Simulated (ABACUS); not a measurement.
System: diamond-type Ge, space group Fd-3m (No. 227), 2 atoms in the primitive cell. The cell is scaled uniformly. Level of theory: HCTH407, GBRV ultrasoft 1.5 PBE, no spin polarisation, no spin-orbit coupling, 6×6×6 k mesh, 544 eV cutoff, Fermi-Dirac smearing of 0.05 eV; code ABACUS 3.10.1.

At 23.09 Å³/atom the lowest conduction levels at the points plotted lie −0.04 eV (Γ), 0.35 eV (L) and 1.13 eV (X) above the valence top at Γ.

**How does each level move from 21.28 Å³/atom to 24.00 Å³/atom?**

Γ falls by 1.13 eV, L falls by 0.36 eV and X rises by 0.15 eV. Straight lines against ln V have slopes of −9.4 eV at Γ, −3.1 eV at L and +1.2 eV at X. Going by straight lines between the points, the lowest is the one at L up to about 21.72 Å³/atom and the one at Γ beyond. With the valence top at Γ, the lowest of these transitions turns from indirect to direct near 21.72 Å³/atom.

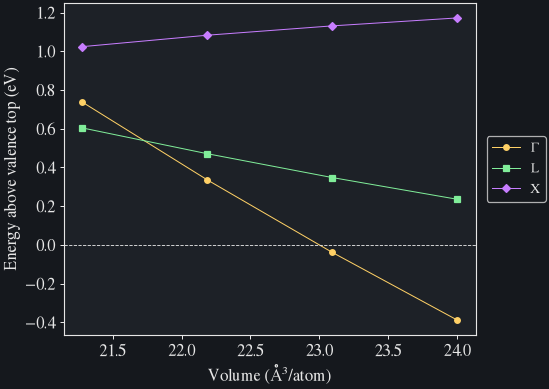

Lowest conduction level at each named k point, counted from the valence-band top at Γ. A negative value at Γ means that the s-like level, then filled, lies under the p-like triplet: the bands are inverted and there is no gap.

```csv
volume,Γ (eV),L (eV),X (eV)
21.28 Å³/atom,0.74,0.60,1.02
22.19 Å³/atom,0.34,0.47,1.08
23.09 Å³/atom,−0.04,0.35,1.13
24.00 Å³/atom,−0.39,0.24,1.17
```

The potentials were made for another functional. Spin-orbit coupling is left out, which matters for Ge. Measured Ge has an indirect gap, with the conduction bottom at L. LDA, GGA and most meta-GGA functionals understate gaps. Measured Ge has a positive gap at its own volume; this functional understates it.

Timing: 4 timed runs behind this (HCTH407 equation of state; inputs of 2 atoms) took 29 to 31 s of wall time each, on 4 MPI ranks of Intel Xeon Platinum 8259CL (Skylake/Cascade Lake). The hosts were shared with other jobs, which can slow a run.
